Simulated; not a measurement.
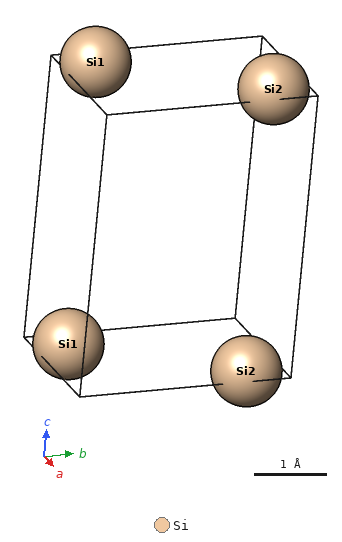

**Figure 1.** The input geometry (ball-and-stick view of the reduced cell, seen slightly off an axis; atoms are numbered from 1 in the order of the input). Near neighbours in the crystal (not all of them lie inside the picture): Si has 3 Si at 1.80 Å.

# Single-point calculation of Si

Si (2 atoms in the cell), computed with DFT PBE, scalar-relativistic, plane waves, PAW, no spin polarisation.

The structure was made by swapping elements on the sites of another compound; it need not be a known phase. It belongs to a series of runs on one base structure; here: C replaced by Si, lengths x 1.276, a random strain and shift of atoms within the space group. Figures and captions count atoms from 1; the log counts them from 0 in places.

Input
```yaml
crystal:
  lattice:
    - [2.7015839862, -1.5598535675, 0.0]
    - [2.7015839862, 1.5598535675, 0.0]
    - [-1.7513453043, 0.0, 4.4484084576]
  atoms:
    - { symbol: Si, position: [0.83335553, 0.83335553, 9.304e-05] }
    - { symbol: Si, position: [0.16664447, 0.16664447, 0.99990696] }
basis:
  ecutwfc: 420
kpoints:
  mp_grid: { grid: [6, 6, 4] }
hamiltonian:
  xc: pbe
scf:
  occupations: { method: gaussian, width: 0.1 }
output:
  forces: true
  stress: true
  eigenvalues: true
```

Run as:
```bash
dft run input.yaml --threads 1 --pin off --max-ram 1331MiB --backend cpu --events-out ev --progress --plain --runs-dir out
```

The program's output
```
Engine: dft, x86_64-unknown-linux-gnu
Pseudopotentials: kind: paw
Pseudopotential: Si, paw, valence charge 4, recommended cutoff 420 eV (normal), Si.paw
Functional definition: PBE
  parameter kappa = 0.804
  parameter beta = 0.06672455060314922
  exchange = pbe_x(kappa = kappa, mu = beta*pi^2/3)
  correlation = pbe_c(beta = beta)
Crystal: 2 atoms, lattice volume = 37.492 Å³
Basis set: ecut = 420 eV, 721 PW (Γ), exchange–correlation on 48×48×64 points (8 copies of the dense FFT grid, shifted against one another)
Bands: 8, of which v1, the nominal top of the filled ones, is band 4 counted from 1 (3 counted from 0)
Symmetry: 4 space group operations
Space group: C2/m (ITA 12), of the structure as read, at distance tolerance 3.3e-5 Å
k-points: 47 of 144
Non-local potential: Si, projectors of the file, l = 0: 2, l = 1: 2, l = 2: 2
PAW form: soft (Blöchl's): semilocal exchange-correlation on the pseudo side does not see the compensation charge
PAW one-centre angular grid: Si, 110 points (default); XC on 64 Gauss nodes
Initial density: superposition of atomic densities (neutral atoms: chi_scale 0, normalization atom), corrected by the library's trained network
Initial wavefunctions: pseudopotential atomic-orbital guess
Functional: x = pbe(κ = 0.804, μ = 0.2195149727645171), c = pbe(β = 0.06672455060314922)
SCF iter   1: F=—  HF=-1262.620086 eV  |F-HF|=—  |Δ(HF+E_count)|=         —  Δρ=4.81e-3  dr2=5.97e-3  ethr=1.77e-3  ⟨swp⟩=6.3  Hψ=3663  notcnv=0
preconditioner: auto → none  [insulator: Δε(μ)=0.173 eV  Ē_g=10.760 eV  σ=0.100 eV  W_gap=0.77  n_scr=2 (ndim 8)  ℏωp=17.2 eV  f_vac=0.012  D(μ)=0.26/eV (n_scr^D=0)  ε∞_Penn≈3.5]
SCF iter   2: F=—  HF=-1262.619919 eV  |F-HF|=—  |Δ(HF+E_count)|=   1.67e-4  Δρ=1.98e-3  dr2=8.55e-4  ethr=7.46e-5  ⟨swp⟩=2.0  Hψ=864  notcnv=0
SCF iter   3: F=—  HF=-1262.620546 eV  |F-HF|=—  |Δ(HF+E_count)|=   6.26e-4  Δρ=2.86e-4  dr2=2.30e-5  ethr=1.07e-5  ⟨swp⟩=3.0  Hψ=598  notcnv=0
SCF iter   4: F=—  HF=-1262.620613 eV  |F-HF|=—  |Δ(HF+E_count)|=   6.75e-5  Δρ=2.86e-5  dr2=3.43e-7  ethr=2.88e-7  ⟨swp⟩=2.3  Hψ=548  notcnv=0
iter 5 did not close the SCF: its close was put off for the readings that it lacked (scf_convergence_deferred on its scf_iter line)
SCF iter   5: F=-1262.620614 eV  HF=-1262.620614 eV  |F-HF|=7.77e-9  |Δ(HF+E_count)|=   5.84e-7  Δρ=9.43e-6  dr2=4.63e-8  ethr=4.29e-9  ⟨swp⟩=2.2  Hψ=571  notcnv=0
SCF iter   6: F=-1262.620614 eV  HF=-1262.620614 eV  |F-HF|=6.68e-10  |Δ(HF+E_count)|=   2.31e-8  Δρ=2.46e-6  dr2=2.71e-9  ethr=5.79e-10  ⟨swp⟩=2.8  Hψ=1527  notcnv=0
SCF 1 converged in 6 iterations: F = -1262.620614 eV  dr2 = 2.71e-9
  greatest PAW one-centre occupation: 0.777 electrons in one spin orbital (limit 2), on the Si atom at site 1 (counted from 0), in its partial waves of l = 0
```

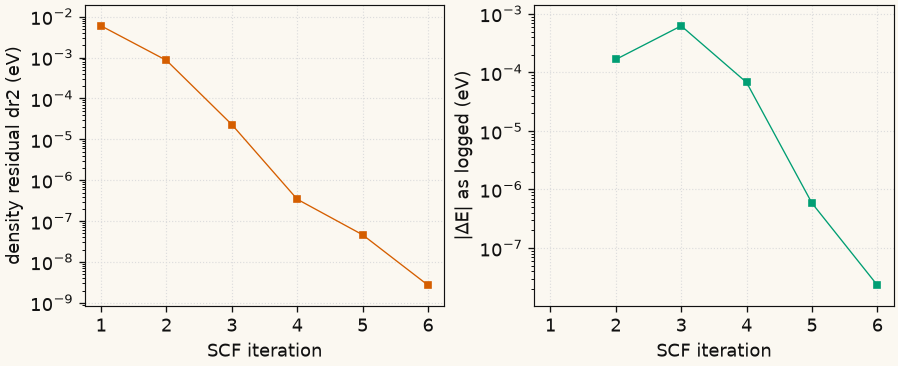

**Figure 2.** Convergence of the self-consistent field: density residual dr2 and size of the energy change against the SCF iteration. The residual falls at every step.

```
SCF converged after 6 iterations
Free energy (F): -1262.620614 eV
Harris-Foulkes:  -1262.620614 eV  (|F-HF|=6.68e-10)
Internal energy: -1262.618803 eV  (E = F + TS)
E sigma→0 (E₀):  -1262.619708 eV
Entropy (-TS):   -0.001811 eV (-0.906 meV/atom)
Fermi energy:    6.227447 eV
--- Per-component energies (eV) ---
  E_band       = 2.664800
  E_kinetic    = 102.476656
  E_local      = -174.947347  (includes V_loc(G=0)·N_el)
  E_nonlocal   = 69.683020
  E_hartree    = 58.558653
  E_xc         = -119.426781
  E_vxc        = -104.588077  (∫ρ·V_xc dr)
  E_paw        = -1028.566383  (= ΣΔE_a)
  E_vpaw       = -7.077419  (= ΣTr[D̂ρ^β])
  E_aug_tail   = 0.000013  (compensation charges beyond the density's cutoff)
  E_ewald      = -170.396634
  E_smearing   = -0.001811  (= −TS)
  E_closure    = -0.000000  (closes the sum)
  Σ components = -1262.620614   (vs F -1262.620614, Δ=0.00e0)
--- Forces (eV/Å), atoms counted from 1 ---
  atom   1  Si    -0.00622488     0.00000000     0.04246435
  atom   2  Si     0.00622488    -0.00000000    -0.04246435
  max |Σ_I F_I| component: 0.00e0 eV/Å
--- Stress (GPa, compression-positive) ---
      175.472108       0.000000      -0.006533
        0.000000     175.470664       0.000000
       -0.006533       0.000000      -0.749277
  P = ⅓ Tr σ = 116.7312 GPa (1167.312 kbar)
--- Band table (eV; the first three rows and the last of 47) ---
  k-point 0: bands = ["-8.0552", "1.7164", "6.0999", "6.1016", "7.6220", "10.0631", "10.0673", "15.7808"]
  k-point 1: bands = ["-7.9988", "1.0447", "6.0926", "6.0928", "9.4173", "10.0521", "10.0538", "15.6577"]
  k-point 2: bands = ["-7.9403", "0.5200", "6.0839", "6.0853", "10.0397", "10.0405", "12.8793", "13.7881"]
  k-point 46: bands = ["-3.9179", "-2.7489", "3.6966", "5.0503", "6.7636", "8.3158", "12.8997", "13.9258"]
```

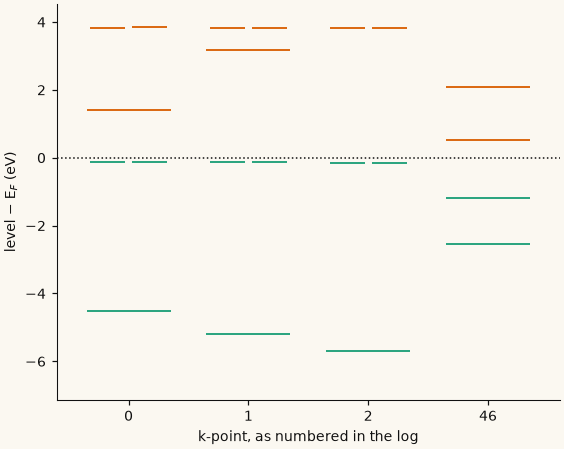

**Figure 3.** Kohn–Sham levels near the Fermi level (dotted) at the few k-points that the log prints; levels within 0.02 eV of each other stand side by side. Among these points the highest filled and lowest empty levels are 0.66 eV apart; the gap on the full mesh, 0.16 eV, has an edge at a point that isn't printed.

Results in brief

```json
{"quantity": "outcome", "value": "converged"}
{"quantity": "space group (tolerance 0.01 Å)", "value": "C2/m (12)"}
{"quantity": "electrons treated", "value": "8"}
{"quantity": "free energy", "value": "−1262.6206 eV"}
{"quantity": "Fermi energy", "value": "6.227 eV"}
{"quantity": "gap on the k-point mesh", "value": "0.16 eV"}
{"quantity": "pressure", "value": "116.73 GPa"}
{"quantity": "largest force (length of the vector)", "value": "0.043 eV/Å"}
{"quantity": "hardware", "value": "1 thread of an x86-64 CPU, shared host"}
{"quantity": "wall time", "value": "2.8 s"}
{"quantity": "peak memory", "value": "0.3 GiB"}
```
